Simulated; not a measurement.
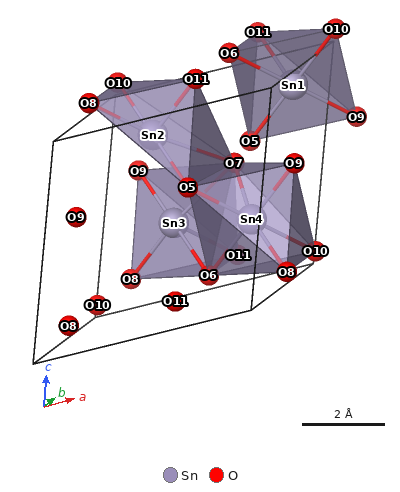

**Figure 1.** The structure as given in the input (polyhedral view of the cell of the calculation, seen slightly off an axis; polyhedra are completed across the faces of the cell; atoms are numbered from 1 in the order of the input).

## Sn4O7: a changed input and its effect

System: Sn4O7 (defect cell, 11 atoms in the cell, total charge +2).
Method of run 1: DFT PBEsol+D3(BJ), scalar-relativistic, plane waves, PAW, no spin polarisation.

The structure derives from a Materials Project entry. Text and figures count atoms from 1; the logs count them from 0 in places.

**Input, run 1**
```yaml
crystal:
  lattice:
    - [3.2156683686, 1.8565669983, 4.110868686]
    - [-3.2156683686, 1.8565669983, 4.110868686]
    - [0.0, -3.7131339965, 4.110868686]
  atoms:
    - { symbol: Sn, position: [0.8647871667, 0.8647871667, 0.8647871667] }
    - { symbol: Sn, position: [0.3647871667, 0.3647871667, 0.8647871667] }
    - { symbol: Sn, position: [0.3647871667, 0.8647871667, 0.3647871667] }
    - { symbol: Sn, position: [0.8647871667, 0.3647871667, 0.3647871667] }
    - { symbol: O, position: [0.6190548989, 0.1190548989, 0.6190548989] }
    - { symbol: O, position: [0.6190548989, 0.6190548989, 0.1190548989] }
    - { symbol: O, position: [0.6924465724, 0.6090965724, 0.6090965724] }
    - { symbol: O, position: [0.1190548989, 0.1190548989, 0.1190548989] }
    - { symbol: O, position: [0.1105194344, 0.1105194344, 0.6105194344] }
    - { symbol: O, position: [0.1105194344, 0.6105194344, 0.1105194344] }
    - { symbol: O, position: [0.6105194344, 0.1105194344, 0.1105194344] }
total_charge: 2
basis:
  ecutwfc: 420
kpoints:
  mp_grid: { grid: [6, 6, 6] }
hamiltonian:
  xc: pbesol
  pseudopotentials: { kind: paw }
  dispersion: d3bj
scf:
  occupations: { method: gaussian, width: 0.05 }
output:
  forces: true
  stress: true
  eigenvalues: true
```

Command:
```bash
dft run input.yaml --threads 4 --pin off --max-ram 8192MiB --backend cpu --events-out ev --progress --plain --runs-dir out
```

Hardware: 4 threads of Arm Neoverse N1, 98 GiB of memory available, shared host.

**Output, shortened to warnings, some set-up lines, iterations and results (run 1)**
```
Basis set: ecut = 420 eV, 2893 PW (Γ), exchange–correlation on 80×80×80 points (8 copies of the dense FFT grid, shifted against one another)
Symmetry: 2 space group operations
k-points: 68 of 216 (time reversal used)
Initial density: superposition of atomic densities (neutral atoms scaled as one to the charged cell's electrons: chi_scale 0, normalization atom), corrected by the library's trained network
[...]
SCF iter   1: F=—  HF=-27743.982780 eV  |F-HF|=—  |Δ(HF+E_count)|=         —  Δρ=4.57e-2  dr2=4.58e0  ethr=1.77e-3  ⟨swp⟩=5.8  Hψ=15812  notcnv=0  defer=66
SCF iter   2: F=—  HF=-27742.558435 eV  |F-HF|=—  |Δ(HF+E_count)|=    1.42e0  Δρ=2.64e-2  dr2=1.29e0  ethr=1.77e-3  ⟨swp⟩=3.0  Hψ=8530  notcnv=0  defer=369
SCF iter   3: F=—  HF=-27742.270088 eV  |F-HF|=—  |Δ(HF+E_count)|=   2.88e-1  Δρ=2.47e-2  dr2=1.21e0  ethr=1.35e-3  ⟨swp⟩=2.2  Hψ=5540  notcnv=0  defer=301
SCF iter   4: F=—  HF=-27742.073453 eV  |F-HF|=—  |Δ(HF+E_count)|=   1.97e-1  Δρ=7.27e-3  dr2=9.05e-2  ethr=1.26e-3  ⟨swp⟩=5.8  Hψ=9222  notcnv=0  defer=189
SCF iter   5: F=—  HF=-27742.065340 eV  |F-HF|=—  |Δ(HF+E_count)|=   8.11e-3  Δρ=6.45e-3  dr2=6.55e-2  ethr=9.43e-5  ⟨swp⟩=2.1  Hψ=6087  notcnv=0  defer=328
[... 6 lines ...]
SCF iter  12: F=—  HF=-27742.057909 eV  |F-HF|=—  |Δ(HF+E_count)|=   1.69e-7  Δρ=3.12e-5  dr2=1.27e-6  ethr=1.00e-8  ⟨swp⟩=2.0  Hψ=4996  notcnv=0  defer=328
SCF iter  13: F=—  HF=-27742.057909 eV  |F-HF|=—  |Δ(HF+E_count)|=   4.40e-7  Δρ=1.41e-5  dr2=3.22e-7  ethr=1.32e-9  ⟨swp⟩=2.0  Hψ=5120  notcnv=0  defer=328
SCF iter  14: F=—  HF=-27742.057909 eV  |F-HF|=—  |Δ(HF+E_count)|=   8.34e-8  Δρ=1.15e-5  dr2=2.05e-7  ethr=1.04e-10  ⟨swp⟩=14.0  Hψ=20150  notcnv=0
SCF iter  15: F=-27742.057909 eV  HF=-27742.057909 eV  |F-HF|=2.13e-8  |Δ(HF+E_count)|=   5.41e-9  Δρ=5.33e-6  dr2=4.79e-8  ethr=1.04e-10  ⟨swp⟩=3.3  Hψ=13969  notcnv=0
SCF 1 converged in 15 iterations: F = -27742.057909 eV  dr2 = 4.79e-8
SCF converged after 15 iterations
Free energy (F): -27742.057909 eV
Harris-Foulkes:  -27742.057909 eV  (|F-HF|=2.13e-8)
Internal energy: -27742.057473 eV  (E = F + TS)
E sigma→0 (E₀):  -27742.057691 eV
Entropy (-TS):   -0.000436 eV (-0.040 meV/atom)
Fermi energy:    8.305091 eV
--- Per-component energies (eV) ---
  E_band       = -357.982750
  E_kinetic    = 1942.716396
  E_local      = -6016.752227  (includes V_loc(G=0)·N_el)
  E_nonlocal   = 222.658336
  E_hartree    = 3108.570054
  E_xc         = -1995.403757
  E_vxc        = -1004.110140  (∫ρ·V_xc dr)
  E_paw        = -17357.680539  (= ΣΔE_a)
  E_vpaw       = -1719.646587  (= ΣTr[D̂ρ^β])
  E_aug_tail   = 0.016427  (compensation charges beyond the density's cutoff)
  E_ewald      = -7645.465627
  E_disp       = -2.102910  (pairwise vdW)
  E_core_change = 1.386374  (= ΣΔE_core)
  E_smearing   = -0.000436  (= −TS)
  E_closure    = 0.000000  (closes the sum)
  E_deformation_potential = 33.359823  (in the stress; not in F)
  Σ components = -27742.057909   (vs F -27742.057909, Δ=0.00e0)
--- Forces (eV/Å), atoms counted from 1 ---
  atom   1  Sn    -2.12768657    -1.22842042     0.91944429
  atom   2  Sn     2.47275472    -0.86368684     1.67800164
  atom   3  Sn     0.48840262     2.57331182     1.67800164
  atom   4  Sn     0.29568888     0.17071605    -1.43653110
  atom   5  O     -0.73488148     0.15591632    -0.11548080
  atom   6  O     -0.23241324    -0.71438419    -0.11548080
  atom   7  O     -1.81438109    -1.04753341    -1.20425087
  atom   8  O     -0.04324023    -0.02496476    -0.13364488
  atom   9  O      1.60574038    -0.72330017    -0.51393918
  atom  10  O      0.17647387     1.75226204    -0.51393918
  atom  11  O     -0.08644880    -0.04991124    -0.24224525
  max |Σ_I F_I| component: 6.45e-5 eV/Å
--- Stress (GPa, compression-positive) ---
        4.065660      -0.144027      -0.658596
       -0.144027       4.231969      -0.380241
       -0.658596      -0.380240      -6.102232
  P = ⅓ Tr σ = 0.7318 GPa (7.318 kbar)
```

For run 2 the input was changed thus:
```diff
-    - { symbol: O, position: [0.6924465724, 0.6090965724, 0.6090965724] }
+    - { symbol: O, position: [0.6702079585, 0.6453752155, 0.6453752155] }
-basis:
-  ecutwfc: 420
+  n_extra_bands: 4
```

Predict how the results change.

With the same functional and potentials, run 2 lies 32.6 meV per atom higher (other lines of the input change too). The largest force goes from 3.111 to 3.395 eV/Å. The SCF takes 11 iterations against 15.

**Output, shortened to warnings, some set-up lines, iterations and results (run 2)**
```
Basis set: ecut = 420 eV, 2893 PW (Γ), exchange–correlation on 80×80×80 points (8 copies of the dense FFT grid, shifted against one another)
Symmetry: 2 space group operations
k-points: 68 of 216 (time reversal used)
Initial density: superposition of atomic densities (neutral atoms scaled as one to the charged cell's electrons: chi_scale 0, normalization atom), corrected by the library's trained network
[...]
SCF iter   1: F=—  HF=-27743.639263 eV  |F-HF|=—  |Δ(HF+E_count)|=         —  Δρ=4.70e-2  dr2=4.91e0  ethr=1.77e-3  ⟨swp⟩=5.8  Hψ=13784  notcnv=0
SCF iter   2: F=—  HF=-27744.194170 eV  |F-HF|=—  |Δ(HF+E_count)|=   5.55e-1  Δρ=9.54e-2  dr2=2.13e1  ethr=1.77e-3  ⟨swp⟩=4.6  Hψ=8545  notcnv=0  recentre
SCF iter   3: F=—  HF=-27741.930739 eV  |F-HF|=—  |Δ(HF+E_count)|=    2.26e0  Δρ=1.81e-2  dr2=7.80e-1  ethr=1.77e-3  ⟨swp⟩=3.8  Hψ=7755  notcnv=0
SCF iter   4: F=—  HF=-27741.724758 eV  |F-HF|=—  |Δ(HF+E_count)|=   2.06e-1  Δρ=9.17e-3  dr2=1.34e-1  ethr=8.12e-4  ⟨swp⟩=3.5  Hψ=7769  notcnv=0
SCF iter   5: F=—  HF=-27741.703819 eV  |F-HF|=—  |Δ(HF+E_count)|=   2.09e-2  Δρ=3.87e-3  dr2=2.90e-2  ethr=1.39e-4  ⟨swp⟩=2.0  Hψ=5437  notcnv=0
SCF iter   6: F=—  HF=-27741.699891 eV  |F-HF|=—  |Δ(HF+E_count)|=   3.93e-3  Δρ=9.94e-4  dr2=1.76e-3  ethr=3.03e-5  ⟨swp⟩=2.0  Hψ=4518  notcnv=0
SCF iter   7: F=—  HF=-27741.699698 eV  |F-HF|=—  |Δ(HF+E_count)|=   1.94e-4  Δρ=2.73e-4  dr2=8.69e-5  ethr=1.83e-6  ⟨swp⟩=2.0  Hψ=4759  notcnv=0
SCF iter   8: F=—  HF=-27741.699689 eV  |F-HF|=—  |Δ(HF+E_count)|=   8.27e-6  Δρ=7.85e-5  dr2=1.22e-5  ethr=9.05e-8  ⟨swp⟩=2.6  Hψ=6862  notcnv=0
SCF iter   9: F=—  HF=-27741.699688 eV  |F-HF|=—  |Δ(HF+E_count)|=   1.65e-6  Δρ=3.27e-5  dr2=1.31e-6  ethr=1.27e-8  ⟨swp⟩=2.4  Hψ=6636  notcnv=0
SCF iter  10: F=—  HF=-27741.699688 eV  |F-HF|=—  |Δ(HF+E_count)|=   8.91e-9  Δρ=9.85e-6  dr2=1.02e-7  ethr=1.36e-9  ⟨swp⟩=2.0  Hψ=5207  notcnv=0
SCF iter  11: F=-27741.699688 eV  HF=-27741.699688 eV  |F-HF|=6.91e-9  |Δ(HF+E_count)|=   4.08e-8  Δρ=2.78e-6  dr2=4.39e-9  ethr=1.04e-10  ⟨swp⟩=4.6  Hψ=12459  notcnv=0
SCF 1 converged in 11 iterations: F = -27741.699688 eV  dr2 = 4.39e-9
SCF converged after 11 iterations
Free energy (F): -27741.699688 eV
Harris-Foulkes:  -27741.699688 eV  (|F-HF|=6.91e-9)
Internal energy: -27741.699314 eV  (E = F + TS)
E sigma→0 (E₀):  -27741.699501 eV
Entropy (-TS):   -0.000374 eV (-0.034 meV/atom)
Fermi energy:    8.346404 eV
--- Per-component energies (eV) ---
  E_band       = -356.303294
  E_kinetic    = 1939.903842
  E_local      = -5944.165250  (includes V_loc(G=0)·N_el)
  E_nonlocal   = 222.241515
  E_hartree    = 3073.587884
  E_xc         = -1994.870912
  E_vxc        = -1003.378183  (∫ρ·V_xc dr)
  E_paw        = -17356.516041  (= ΣΔE_a)
  E_vpaw       = -1718.097804  (= ΣTr[D̂ρ^β])
  E_aug_tail   = 0.016330  (compensation charges beyond the density's cutoff)
  E_ewald      = -7681.180017
  E_disp       = -2.103039  (pairwise vdW)
  E_core_change = 1.386374  (= ΣΔE_core)
  E_smearing   = -0.000374  (= −TS)
  E_closure    = -0.000000  (closes the sum)
  E_deformation_potential = 33.359823  (in the stress; not in F)
  Σ components = -27741.699688   (vs F -27741.699688, Δ=0.00e0)
--- Forces (eV/Å), atoms counted from 1 ---
  atom   1  Sn    -2.02919833    -1.17155820     0.84676128
  atom   2  Sn     2.24813141    -0.89999131     1.83786864
  atom   3  Sn     0.34465037     2.39693456     1.83786864
  atom   4  Sn    -0.48275587    -0.27871923    -0.40191339
  atom   5  O     -1.22813791     0.54516999     0.31378554
  atom   6  O     -0.14193790    -1.33618363     0.31378554
  atom   7  O      0.18186643     0.10500063    -3.38838489
  atom   8  O     -0.07509617    -0.04335679    -0.08431882
  atom   9  O      1.20761356    -0.66157080    -0.50081777
  atom  10  O      0.03086966     1.37660942    -0.50081777
  atom  11  O     -0.05599604    -0.03232933    -0.27381001
  max |Σ_I F_I| component: 9.20e-6 eV/Å
--- Stress (GPa, compression-positive) ---
        3.566000      -0.222728       0.776632
       -0.222728       3.823184       0.448389
        0.776632       0.448389      -9.872803
  P = ⅓ Tr σ = -0.8279 GPa (-8.279 kbar)
```

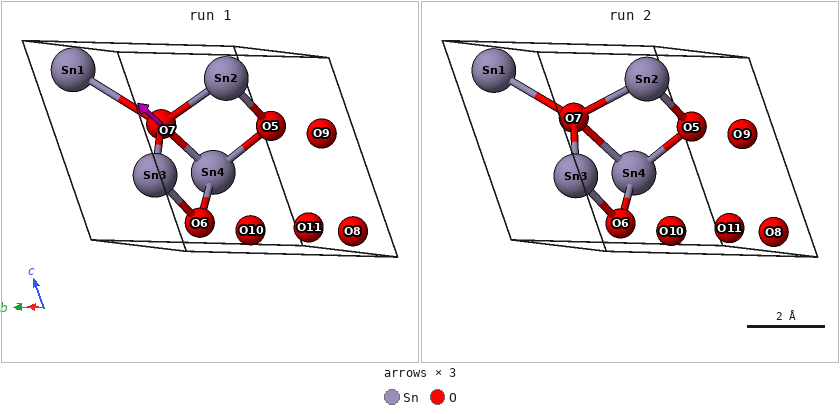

**Figure 2.** The two input geometries at one scale (ball-and-stick view of the cell of the calculation, seen at an oblique angle). The pink arrows on the first give the shifts of the atoms relative to the cell, magnified 3 times. The largest move is that of O7, 0.30 Å. Sn stays in place. The cell doesn't change. Among the contacts that change: Sn4–O7 2.021 → 2.320 Å, Sn1–O7 2.828 → 2.605 Å, Sn2–O7 2.410 → 2.429 Å.

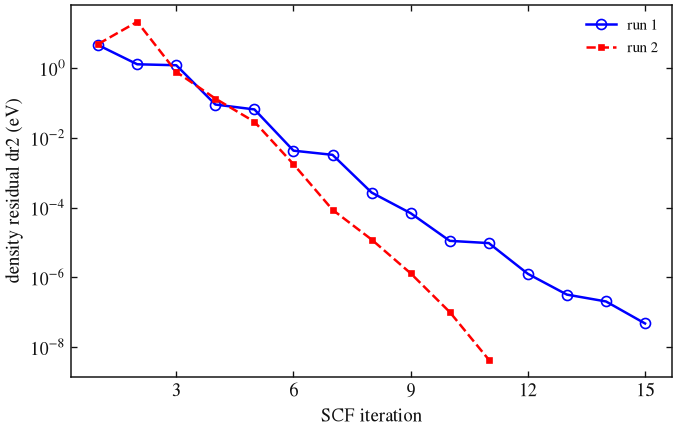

**Figure 3.** Convergence of the two runs: density residual dr2 against the SCF iteration. Run 1 takes 15 iterations in all, and run 2 takes 11.

**The two runs side by side**

| quantity | run 1 | run 2 |
| --- | --- | --- |
| outcome | converged | converged |
| free energy per atom (eV) | −2522.0053 | −2521.9727 |
| gap on the mesh (eV) | 0.09 | 0.12 |
| largest force (eV/Å) | 3.111 | 3.395 |
| SCF iterations | 15 | 11 |
| irreducible k-points | 68 | 68 |
| plane waves at Γ | 2893 | 2893 |
| wall time (shared host) | 46 s | 33 s |
